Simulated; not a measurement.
**RbSb4F13 (I4/m): the gap up the ladder of methods**

What gap does each level of theory give for RbSb4F13 (I4/m), and in what time?

Calculated with an electronic-structure code; density functionals, hybrids and G0W0, plane waves, PAW.

## Step 1: The structure

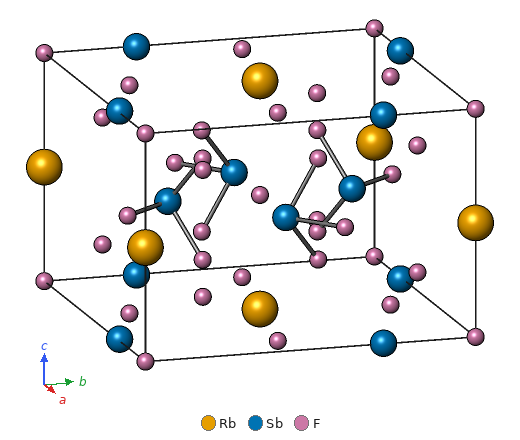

Start, viewed slightly off an axis; rubidium orange, antimony blue, fluorine pink. This picture shows the conventional cell, with its axes. Bonds to atoms that aren't drawn are left out. Some periodic images of atoms are drawn too.

Geometry: measured cell, ions relaxed with PBE. The runs that relaxed it are not among those shown. Spin-orbit coupling is left out unless a step names it.

The logs state that the PAW files were generated under PBE.

## Step 2: PBE on the 4×4×4 mesh

Levels along a band path and on the mesh show where this functional puts the band edges.

This step: DFT, PBE, plane waves, PAW; PAW set soft_1.

Contents of input.yaml:

```yaml
crystal:
  lattice:
    - [-4.8175, 4.8175, 3.2815]
    - [4.8175, -4.8175, 3.2815]
    - [4.8175, 4.8175, -3.2815]
  atoms:
    - { symbol: Rb, position: [0.5, 0.5, 0.0] }
    - { symbol: Sb, position: [0.0063970689, 0.2770921314, 0.2834892002] }
    - { symbol: Sb, position: [0.2770921314, 0.9936029311, 0.2706950625] }
    - { symbol: Sb, position: [0.9936029311, 0.7229078686, 0.7165107998] }
    - { symbol: Sb, position: [0.7229078686, 0.0063970689, 0.7293049375] }
    - { symbol: F, position: [0.0, 0.0, 0.0] }
    - { symbol: F, position: [0.5614796371, 0.8766087358, 0.4380883729] }
    - { symbol: F, position: [0.8766087358, 0.4385203629, 0.3151290987] }
    - { symbol: F, position: [0.4385203629, 0.1233912642, 0.5619116271] }
    - { symbol: F, position: [0.1233912642, 0.5614796371, 0.6848709013] }
    - { symbol: F, position: [0.4300990428, 0.3344864191, 0.3207384218] }
    - { symbol: F, position: [0.3344864191, 0.0137479972, 0.9043873762] }
    - { symbol: F, position: [0.0137479972, 0.109360621, 0.6792615782] }
    - { symbol: F, position: [0.109360621, 0.4300990428, 0.0956126238] }
    - { symbol: F, position: [0.5699009572, 0.6655135809, 0.6792615782] }
    - { symbol: F, position: [0.6655135809, 0.9862520028, 0.0956126238] }
    - { symbol: F, position: [0.9862520028, 0.890639379, 0.3207384218] }
    - { symbol: F, position: [0.890639379, 0.5699009572, 0.9043873762] }
kpoints:
  mp_grid: { grid: [4, 4, 4] }
  band_path:
    path:
      - [[0.0, 0.0, 0.0], [-0.5, 0.5, 0.0], [-0.5, 0.5, 0.5], [0.0, 0.0, 0.0], [-0.36599556, -0.36599556, 0.36599556]]
      - [[-0.63400444, 0.36599556, 0.63400444], [-0.5, 0.5, 0.5]]
      - [[-0.5, 0.5, 0.0], [-0.75, 0.25, 0.25], [-0.5, 0.0, 0.5], [0.0, 0.0, 0.0]]
    npoints: 10
hamiltonian:
  xc: pbe
  pseudopotentials: { kind: paw, paw: { folder: soft_1 } }
scf:
  occupations: { method: fermi_dirac, width: 0.02 }
  n_extra_bands: 10
output:
  eigenvalues: true
  forces: true
  stress: true
  write_density: true
  write_potential: true
  elf: true
  volumetric_format: npy
```

Launch:

```sh
> dft run input.yaml --threads 2 --pin off --max-ram 92160MiB --backend cuda --events-out ev --progress --plain --runs-dir out --devices 1 --max-vram 13GiB
```

Numbers of over 12 decimals in the logs are rounded to 6 here.

The log of the run:

```text
scf.n_extra_bands = 10 over 80 filled bands (N_el = 160.0): the run solves 90 bands
GPUs: using 1 of 1 available (devices: 1).
Engine: dft, x86_64-unknown-linux-gnu
Pseudopotentials: kind: paw
Pseudopotential: Rb, paw, valence charge 9, recommended cutoff 420 eV (normal), soft_1/Rb.paw
Pseudopotential: Sb, paw, valence charge 15, recommended cutoff 420 eV (normal), soft_1/Sb.paw
Pseudopotential: F, paw, valence charge 7, recommended cutoff 420 eV (normal), soft_1/F.paw
Functional definition: PBE
  parameter kappa = 0.804
  parameter beta = 0.066725
  exchange = pbe_x(kappa = kappa, mu = beta*pi^2/3)
  correlation = pbe_c(beta = beta)
device memory: the entry about to start is reckoned to put 4.6 GiB on a device that reports 66.2 GiB free (of which the cap on the GPU budget leaves the run 13.0 GiB)
GPU FFT provider: cuFFT
GPU libraries: cuBLAS 13.8.2, cuFFT 12.4.0, cuSOLVER 12.3.4
Crystal: 18 atoms, lattice volume = 304.632 Å³
Basis set: ecut = 420 eV, 5959 PW (Γ), exchange–correlation on 108×108×108 points (8 copies of the dense FFT grid, shifted against one another)
Bands: 90, of which v1, the nominal top of the filled ones, is band 80 counted from 1 (79 counted from 0)
Symmetry: 8 space group operations
Space group: I4/m (ITA 87), of the structure as read, at distance tolerance 6.7e-5 Å
k-points: 14 of 64
Non-local potential: Rb, projectors of the file, l = 0: 3, l = 1: 2, l = 2: 2
Non-local potential: Sb, projectors of the file, l = 0: 2, l = 1: 2, l = 2: 2, l = 3: 1
Non-local potential: F, projectors of the file, l = 0: 2, l = 1: 2, l = 2: 1
PAW form: soft (Blöchl's): semilocal exchange-correlation on the pseudo side does not see the compensation charge
PAW one-centre angular grid: Rb, 110 points (default); XC on 64 Gauss nodes
PAW one-centre angular grid: Sb, 590 points (default); XC on 64 Gauss nodes
PAW one-centre angular grid: F, 110 points (default); XC on 64 Gauss nodes
Initial density: superposition of atomic densities (chi_scale 0.1, normalization cell, long waves kept (reshape's long-wave potential 0.05 eV rms))
Initial wavefunctions: pseudopotential atomic-orbital guess
GPU buffer pool allocated for 157464 grid points (all kernels)
GPU transforms: local potential and band sums: pruned to the plane-wave sphere, on 54×54×54
Functional: x = pbe(κ = 0.804, μ = 0.219515), c = pbe(β = 0.066725)
SCF iter   1: F=—  HF=-39728.615580 eV  |F-HF|=—  |Δ(HF+E_count)|=         —  Δρ=9.60e-2  dr2=2.49e1  ethr=3.10e-3  ⟨swp⟩=6.0  Hψ=5228  notcnv=0
preconditioner: auto → Resta (q_TF=auto, 2.451 Å⁻¹)  ε∞=4.6  [insulator: Δε(μ)=4.034 eV  Ē_g=12.132 eV  σ=0.020 eV  W_gap=1.00  n_scr=70 (ndim 8)  ℏωp=23.1 eV  f_vac=0.078  D(μ)=0.00/eV (n_scr^D=0)  ε∞_Penn≈4.6]
SCF iter   2: F=—  HF=-39721.768441 eV  |F-HF|=—  |Δ(HF+E_count)|=    6.85e0  Δρ=3.58e-2  dr2=4.22e0  ethr=3.10e-3  ⟨swp⟩=3.0  Hψ=2844  notcnv=0  defer=27
SCF iter   3: F=—  HF=-39720.799465 eV  |F-HF|=—  |Δ(HF+E_count)|=   9.69e-1  Δρ=1.56e-2  dr2=1.37e0  ethr=2.63e-3  ⟨swp⟩=3.1  Hψ=2506  notcnv=0  defer=27
SCF iter   4: F=—  HF=-39720.343108 eV  |F-HF|=—  |Δ(HF+E_count)|=   4.56e-1  Δρ=5.12e-3  dr2=1.56e-1  ethr=8.59e-4  ⟨swp⟩=3.0  Hψ=2295  notcnv=0  defer=27
SCF iter   5: F=—  HF=-39720.313937 eV  |F-HF|=—  |Δ(HF+E_count)|=   2.92e-2  Δρ=4.81e-3  dr2=5.65e-2  ethr=9.77e-5  ⟨swp⟩=2.9  Hψ=2552  notcnv=0  defer=30
SCF iter   6: F=—  HF=-39720.304355 eV  |F-HF|=—  |Δ(HF+E_count)|=   9.58e-3  Δρ=1.90e-3  dr2=9.71e-3  ethr=3.53e-5  ⟨swp⟩=3.0  Hψ=2078  notcnv=0  defer=30
SCF iter   7: F=—  HF=-39720.303354 eV  |F-HF|=—  |Δ(HF+E_count)|=   1.00e-3  Δρ=3.64e-4  dr2=6.83e-4  ethr=6.07e-6  ⟨swp⟩=2.0  Hψ=2266  notcnv=0  defer=30
SCF iter   8: F=—  HF=-39720.303734 eV  |F-HF|=—  |Δ(HF+E_count)|=   3.79e-4  Δρ=2.15e-4  dr2=1.07e-4  ethr=4.27e-7  ⟨swp⟩=2.0  Hψ=1887  notcnv=0  defer=30
SCF iter   9: F=—  HF=-39720.303508 eV  |F-HF|=—  |Δ(HF+E_count)|=   2.26e-4  Δρ=1.02e-4  dr2=2.25e-5  ethr=6.71e-8  ⟨swp⟩=2.0  Hψ=1949  notcnv=0  defer=30
SCF iter  10: F=—  HF=-39720.304650 eV  |F-HF|=—  |Δ(HF+E_count)|=   1.14e-3  Δρ=2.56e-5  dr2=2.12e-6  ethr=1.40e-8  ⟨swp⟩=2.0  Hψ=1760  notcnv=0  defer=30
SCF iter  11: F=—  HF=-39720.304651 eV  |F-HF|=—  |Δ(HF+E_count)|=   1.73e-6  Δρ=9.14e-6  dr2=2.06e-7  ethr=1.33e-9  ⟨swp⟩=2.0  Hψ=2050  notcnv=0  defer=30
SCF iter  12: F=-39720.304651 eV  HF=-39720.304651 eV  |F-HF|=4.47e-9  |Δ(HF+E_count)|=   5.38e-8  Δρ=4.60e-6  dr2=5.10e-8  ethr=6.25e-11  ⟨swp⟩=18.7  Hψ=14782  notcnv=0
SCF 1 converged in 12 iterations: F = -39720.304651 eV  dr2 = 5.10e-8
[...]
device memory: the entry about to start is reckoned to put 3.6 GiB on a device that reports 71.5 GiB free (of which the cap on the GPU budget leaves the run 13.0 GiB)
NSCF: frozen V_eff on 83 k-points
SCF converged after 12 iterations
Free energy (F): -39720.304651 eV
Harris-Foulkes:  -39720.304651 eV  (|F-HF|=4.47e-9)
Internal energy: -39720.304651 eV  (E = F + TS)
E sigma→0 (E₀):  -39720.304651 eV
Fermi energy:    5.281112 eV
--- Per-component energies (eV) ---
  E_band       = -1504.906274
  E_kinetic    = 3390.609147
  E_local      = -16330.608037  (includes V_loc(G=0)·N_el)
  E_nonlocal   = 2870.132166
  E_hartree    = 6362.587310
  E_xc         = -1521.827143
  E_vxc        = -1776.300537  (∫ρ·V_xc dr)
  E_paw        = -23443.389173  (= ΣΔE_a)
  E_vpaw       = -2383.943253  (= ΣTr[D̂ρ^β])
  E_aug_tail   = 0.009679  (compensation charges beyond the density's cutoff)
  E_ewald      = -11047.818601
  E_smearing   = -0.000000  (= −TS)
  E_closure    = 0.000000  (closes the sum)
  Σ components = -39720.304651   (vs F -39720.304651, Δ=0.00e0)
--- Forces (eV/Å), atoms counted from 1 ---
  atom   1  Rb     0.00000000     0.00000000    -0.00000000
  atom   2  Sb     0.00556259    -0.00249887     0.00000000
  atom   3  Sb     0.00249887     0.00556259     0.00000000
  atom   4  Sb    -0.00556259     0.00249887     0.00000000
  atom   5  Sb    -0.00249887    -0.00556259    -0.00000000
  atom   6  F      0.00000000    -0.00000000     0.00000000
  atom   7  F      0.00674788     0.00137622     0.00000000
  atom   8  F     -0.00137622     0.00674788     0.00000000
  atom   9  F     -0.00674788    -0.00137622     0.00000000
  atom  10  F      0.00137622    -0.00674788     0.00000000
  atom  11  F     -0.00027642    -0.00326413     0.00397743
  atom  12  F      0.00326413    -0.00027642     0.00397743
  atom  13  F      0.00027642     0.00326413     0.00397743
  atom  14  F     -0.00326413     0.00027642     0.00397743
  atom  15  F      0.00027642     0.00326413    -0.00397743
  atom  16  F     -0.00326413     0.00027642    -0.00397743
  atom  17  F     -0.00027642    -0.00326413    -0.00397743
  atom  18  F      0.00326413    -0.00027642    -0.00397743
  max |Σ_I F_I| component: 8.67e-19 eV/Å
--- Stress (GPa, compression-positive) ---
        1.999678       0.000000      -0.000000
       -0.000000       1.999678       0.000000
       -0.000000       0.000000       0.966900
  P = ⅓ Tr σ = 1.6554 GPa (16.554 kbar)
--- Band table (eV; the first three rows and the last of 14) ---
  k-point 0: bands = [... 76 lower, 2.3638, 2.5840, 2.8072, 2.8072, 7.9606, 8.5320, 8.5419, 8.5419, ... 6 higher]
  k-point 1: bands = [... 76 lower, 2.3594, 2.6182, 2.7208, 2.8481, 8.0117, 8.2403, 8.4630, 8.7222, ... 6 higher]
  k-point 2: bands = [... 76 lower, 2.3556, 2.5774, 2.6713, 2.8735, 8.1310, 8.1987, 8.3819, 8.4111, ... 6 higher]
  k-point 13: bands = [... 76 lower, 2.5019, 2.7293, 2.7293, 2.8097, 7.8601, 7.8801, 7.9043, 8.8310, ... 6 higher]
```

The job ended after 7.6 s (1 × NVIDIA H100 80GB HBM3 (shared by 6 runs) with 2 threads of AMD EPYC 7R13 (Zen 3), shared host; peak memory 1.2 GiB).

Reading the cycles: dr2 is the Hartree energy of the density residual (eV), the measure of convergence; HF is the Harris–Foulkes estimate of the energy, which meets the free energy F at convergence.

Numbers from this step:

| Property | Result |
| --- | --- |
| pressure | 1.655 GPa |
| filled bands | 80 |
| gap | 4.737 eV |
| valence top at | P |
| conduction bottom at | k = (-0.293, -0.293, 0.293) |
| least direct gap | 4.803 eV |

Over mesh and path the gap is 4.737 eV, from k = (-0.750, 0.250, 0.250) to k = (-0.293, -0.293, 0.293). The least direct gap found is 4.803 eV, at k = (-0.750, 0.250, 0.250). On the 4×4×4 mesh alone the same run gives 4.755 eV, so that mesh misses an edge of PBE: 4.755 − 4.737 = +0.018 eV.

## Step 3: PBE+SOC on the 4×4×4 mesh

This run has two-component orbitals with spin-orbit coupling.

This step: DFT, PBE with spin-orbit coupling, plane waves, PAW; PAW set soft_1.

input.yaml: that of step 2 with these lines changed.

```diff
@@ -28,12 +28,20 @@
     path:
-      - [[0.0, 0.0, 0.0], [-0.5, 0.5, 0.0], [-0.5, 0.5, 0.5], [0.0, 0.0, 0.0], [-0.36599556, -0.36599556, 0.36599556]]
-      - [[-0.63400444, 0.36599556, 0.63400444], [-0.5, 0.5, 0.5]]
-      - [[-0.5, 0.5, 0.0], [-0.75, 0.25, 0.25], [-0.5, 0.0, 0.5], [0.0, 0.0, 0.0]]
-    npoints: 10
+      - [0.0, 0.0, 0.0]
+      - [-0.5, 0.5, 0.0]
+      - [-0.5, 0.5, 0.5]
+      - [-0.36599556, -0.36599556, 0.36599556]
+      - [-0.63400444, 0.36599556, 0.63400444]
+      - [-0.75, 0.25, 0.25]
+      - [-0.5, 0.0, 0.5]
+      - [-0.292796448, -0.292796448, 0.292796448]
+    npoints: 1
 hamiltonian:
   xc: pbe
-  pseudopotentials: { kind: paw, paw: { folder: soft_1 } }
+  pseudopotentials: { kind: paw_fr, paw: { folder: soft_1 } }
 scf:
-  occupations: { method: fermi_dirac, width: 0.02 }
-  n_extra_bands: 10
+  occupations: { method: fixed }
+  n_extra_bands: 20
+magnetization:
+  noncollinear: true
+  spin_orbit: true
 output:
```

The log of the run:

```text
[...]
GPUs: using 1 of 1 available (devices: 1).
[...]
non-collinear run that drives no moment, with spin-orbit: no starting moment large enough to seed its density (crystal.atoms[].spin), no starting occupations that ask for one, no magnetisation constraint and no magnetic field, so the semilocal B_xc is pinned to zero
[...]
GPU FFT provider: cuFFT
GPU libraries: cuBLAS 13.8.2, cuFFT 12.4.0, cuSOLVER 12.3.4
Crystal: 18 atoms, lattice volume = 304.632 Å³
Basis set: ecut = 420 eV, 5959 PW (Γ), exchange–correlation on 108×108×108 points (8 copies of the dense FFT grid, shifted against one another)
Bands: 180, of which v1, the nominal top of the filled ones, is band 160 counted from 1 (159 counted from 0)
Symmetry: 8 space group operations + 8 with time reversal
[...]
k-points: 14 of 64
[...]
atom   8  F     -0.00976303     0.00993468     0.00000000
[...]
atom  15  F      0.00576515    -0.00099377     0.00083870
  atom  16  F      0.00099377     0.00576515     0.00083870
  atom  17  F     -0.00576515     0.00099377     0.00083870
  atom  18  F     -0.00099377    -0.00576515     0.00083870
  max |Σ_I F_I| component: 4.34e-18 eV/Å
--- Stress (GPa, compression-positive) ---
        1.989022      -0.000000      -0.000000
        0.000000       1.989022       0.000000
       -0.000000       0.000000       0.946284
  P = ⅓ Tr σ = 1.6414 GPa (16.414 kbar)
--- Band table (eV; the first three rows and the last of 14) ---
  k-point 0: bands = [... 156 lower, 2.7995, 2.7995, 2.8100, 2.8100, 7.8786, 7.8786, 8.3318, 8.3318, ... 16 higher]
  k-point 1: bands = [... 156 lower, 2.7185, 2.7185, 2.8454, 2.8454, 7.9211, 7.9211, 8.1739, 8.1739, ... 16 higher]
  k-point 2: bands = [... 156 lower, 2.6698, 2.6698, 2.8702, 2.8702, 8.0368, 8.0368, 8.0841, 8.0841, ... 16 higher]
  k-point 13: bands = [... 156 lower, 2.7356, 2.7356, 2.8069, 2.8069, 7.7920, 7.7920, 7.8318, 7.8318, ... 16 higher]
[key lines of the parts left out:]
SCF converged after 12 iterations
Magnetization: |M| = 0.0000 μB,  M = (+0.0000, +0.0000, +0.0000) μB
Free energy (F): -39730.329044 eV
Fermi energy:    2.884006 eV
```

It took 12 s on 1 × NVIDIA H100 80GB HBM3 (shared by 6 runs) with 2 threads; peak memory 1.8 GiB.

This step gave:

```yaml
pressure: 1.641 GPa
gap: 4.697 eV
valence_top_at: P
conduction_bottom_at: k = (-0.293, -0.293, 0.293)
least_direct_gap: 4.757 eV
```

Over mesh and listed points the gap is 4.697 eV, from k = (-0.750, 0.250, 0.250) to k = (-0.293, -0.293, 0.293). The least direct gap found is 4.757 eV, at k = (-0.750, 0.250, 0.250). On the 4×4×4 mesh alone the same run gives 4.713 eV, so that mesh misses an edge of PBE+SOC: 4.713 − 4.697 = +0.016 eV. PBE+SOC against PBE: 4.697 − 4.737 = −0.040 eV, with the same mesh, set of files (read in its fully relativistic form for the spin-orbit run) and cutoff, and both edges at the same k points. The spin-orbit run sees mesh and listed points alone, so its gap is an upper bound: the coupling can move an edge off these points, and the change over the zone, its sign included where it is small, is not known.

## Step 4: r2SCAN on the 4×4×4 mesh

r2SCAN is a meta-GGA: it depends on the kinetic-energy density as well as on the density and its gradient.

This step: DFT, r2SCAN, plane waves, PAW; PAW set soft_1.

input.yaml: that of step 3 with these lines changed.

```diff
@@ -38,10 +38,7 @@
 hamiltonian:
-  xc: pbe
-  pseudopotentials: { kind: paw_fr, paw: { folder: soft_1 } }
+  xc: r2scan
+  pseudopotentials: { kind: paw, paw: { folder: soft_1 } }
 scf:
   occupations: { method: fixed }
-  n_extra_bands: 20
-magnetization:
-  noncollinear: true
-  spin_orbit: true
+  n_extra_bands: 10
 output:
```

The log of the run:

```text
[...]
GPUs: using 1 of 1 available (devices: 1).
[...]
GPU FFT provider: cuFFT
GPU libraries: cuBLAS 13.8.2, cuFFT 12.4.0, cuSOLVER 12.3.4
Crystal: 18 atoms, lattice volume = 304.632 Å³
Basis set: ecut = 500 eV, 7755 PW (Γ), exchange–correlation on 240×240×240 points (64 copies of the dense FFT grid, shifted against one another)
[...]
k-point 0: bands = [... 76 lower, 1.7669, 2.1905, 2.4007, 2.4007, 8.0007, 8.5950, 8.5950, 8.5956, ... 6 higher]
  k-point 1: bands = [... 76 lower, 1.7625, 2.2160, 2.3049, 2.4428, 8.0633, 8.2896, 8.4865, 8.8260, ... 6 higher]
  k-point 2: bands = [... 76 lower, 1.7655, 2.1263, 2.2591, 2.4718, 8.1763, 8.2914, 8.4200, 8.4294, ... 6 higher]
  k-point 13: bands = [... 76 lower, 2.0694, 2.3045, 2.3045, 2.3914, 7.8873, 7.9505, 7.9554, 8.8826, ... 6 higher]
[key lines of the parts left out:]
SCF converged after 11 iterations
Free energy (F): -39808.971908 eV
Fermi energy:    2.488347 eV
P = ⅓ Tr σ = -2.1848 GPa (-21.848 kbar)
```

Wall time 8.3 s (1 × NVIDIA H100 80GB HBM3 (shared by 6 runs) with 2 threads); peak memory 1.7 GiB; 9.3 s of CPU time.

This step gave:

```
pressure             : -2.185 GPa
gap                  : 5.155 eV
valence top at       : P
conduction bottom at : k = (-0.293, -0.293, 0.293)
least direct gap     : 5.255 eV
```

Over mesh and listed points the gap is 5.155 eV, from k = (-0.750, 0.250, 0.250) to k = (-0.293, -0.293, 0.293). The least direct gap found is 5.255 eV, at k = (-0.750, 0.250, 0.250). On the 4×4×4 mesh alone the same run gives 5.174 eV, so that mesh misses an edge of r2SCAN: 5.174 − 5.155 = +0.019 eV. r2SCAN against PBE: 5.155 − 4.737 = +0.418 eV. The runs also differ in plane-wave cutoff (420 eV and 500 eV), so how much of this comes from the functional alone is not known.

## Step 5: HSE06 on the 4×4×4 mesh

HSE06 mixes in a quarter of exact exchange at short range.

This step: DFT, HSE06, plane waves, PAW; PAW set soft_1.

input.yaml: that of step 4 with these lines changed.

```diff
@@ -38,3 +38,3 @@
 hamiltonian:
-  xc: r2scan
+  xc: hse06
   pseudopotentials: { kind: paw, paw: { folder: soft_1 } }
@@ -45,7 +45 @@
   eigenvalues: true
-  forces: true
-  stress: true
-  write_density: true
-  write_potential: true
-  elf: true
-  volumetric_format: npy
```

The log of the run:

```text
[...]
GPUs: using 1 of 1 available (devices: 1).
[...]
davidson cushion auto → on  (no smearing: the cushion is to keep the highest requested band from converging to the state above it; pin scf.eigensolver.cushion to override)
[...]
GPU FFT provider: cuFFT
GPU libraries: cuBLAS 13.8.2, cuFFT 12.4.0, cuSOLVER 12.3.4
Crystal: 18 atoms, lattice volume = 304.632 Å³
Basis set: ecut = 420 eV, 5959 PW (Γ)
[...]
E sigma→0 (E₀):  -39736.140214 eV
Fermi energy:    1.906028 eV
[...]
--- Band table (eV; the first three rows and the last of 14) ---
  k-point 0: bands = [... 76 lower, 0.7106, 1.6026, 1.8266, 1.8266, 8.2879, 8.9622, 8.9622, 8.9757, ... 6 higher]
  k-point 1: bands = [... 76 lower, 0.7294, 1.6284, 1.7089, 1.8621, 8.3555, 8.6490, 8.8520, 9.1617, ... 6 higher]
  k-point 2: bands = [... 76 lower, 1.1469, 1.4593, 1.6674, 1.8870, 8.5305, 8.5948, 8.7465, 8.7834, ... 6 higher]
  k-point 13: bands = [... 76 lower, 1.4444, 1.7075, 1.7075, 1.7600, 8.2258, 8.2264, 8.2462, 9.2690, ... 6 higher]
[key lines of the parts left out:]
Free energy (F): -39736.140214 eV
```

Run time: 2.4 min. Hardware: 1 × NVIDIA H100 80GB HBM3 (shared by 6 runs) with 2 threads; peak memory 2.6 GiB.

Numbers from this step:

* gap: 6.042 eV
* valence top at: P
* conduction bottom at: k = (-0.293, -0.293, 0.293)
* least direct gap: 6.157 eV
* exact-exchange fraction: 0.25

Over mesh and listed points the gap is 6.042 eV, from k = (-0.750, 0.250, 0.250) to k = (-0.293, -0.293, 0.293). The least direct gap found is 6.157 eV, at k = (-0.750, 0.250, 0.250). On the 4×4×4 mesh alone the same run gives 6.061 eV, so that mesh misses an edge of HSE06: 6.061 − 6.042 = +0.019 eV. HSE06 against PBE: 6.042 − 4.737 = +1.305 eV, with the same mesh, files and cutoff, and both edges at the same k points.

[end of part 1 of 2]

[Paths, hosts, dates, memory and timing lines, banners, echoed tables and standing remarks are left out of the program output.]

[Logs are printed without paths, hosts, clocks, repeated set-up lines and the standing remarks that a program may print on its own settings, such as how far it seeks lower states.]

[Runs of the session that timed out or met a known fault of the program may be left out.]

[Cells called generated may have been cut or substituted from an entry of the Crystallography Open Database or the Materials Project.]

[Hosts, paths, dates, database ids (printed as entryN), source tags and the programs' standing remarks are cut or masked in the printed files.]

[Where an RPA ε∞ is given, it is that of the G0W0 mesh and is not shown converged in it. Names of k-points follow the symmetry that the program found, which can be lower than the space group named. Band edges on a path are those of the sampled points; other points can move an edge, and change direct to indirect where valleys lie close.]

[Hybrid gaps are those of their k-mesh and are not shown converged in it.]
